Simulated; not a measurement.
# How the valence spectrum of GeI₂ changes with photon energy

GeI₂ (space group P3̄m1, No. 164), with a = 4.130 Å and c = 6.790 Å. Calculated with the r²SCAN functional (a plane-wave cutoff of 500 eV and 12 × 12 × 4 k-points); the density of states was taken on 12 × 12 × 6 k-points. Each shell's density of states is weighted with its atomic cross section and broadened (Gaussian of 0.6 eV, Lorentzian of 0.05 eV growing by 0.03 eV per eV of depth).

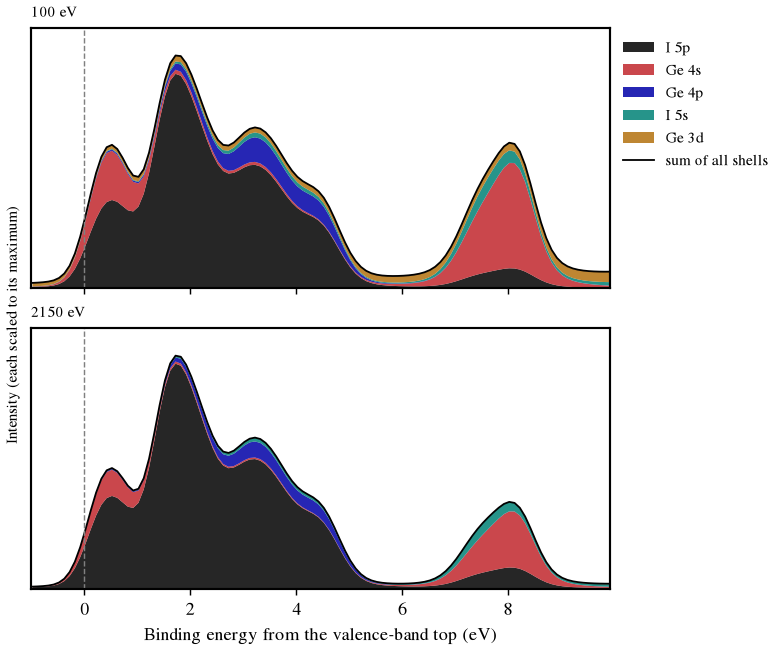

At 100 eV the plotted intensity is mainly I 5p (61 %) with Ge 4s (21 %). At 2150 eV the plotted intensity is mostly I 5p (77 %) with Ge 4s (14 %). The share of I 5p grows the most on going to the higher photon energy. Between 100 and 2150 eV the cross section per electron falls by a factor of 130 for Ge 4s and of 66 for I 5p. Other strong lines lie outside the plot: I 5s at 12.8 eV and Ge 3d at 25.0 eV. Measured levels of such inner shells lie deeper. With the lifetime broadening chosen here, their tails reach into the plot and count in the shares.

Measured spectra hold satellites and a background too, and their peaks are shifted by self-energy effects. Spin–orbit coupling is left out; with I it would split and shift some states.

Cost of the run (SCF, fields at the nuclei and DOS, r2SCAN, GeI2, 3 atoms, k-mesh 12×12×4, cutoff 500 eV, dense mesh 12×12×6): 11 s of wall time on 2 threads of AMD EPYC 9R45 (Zen 5), shared host.
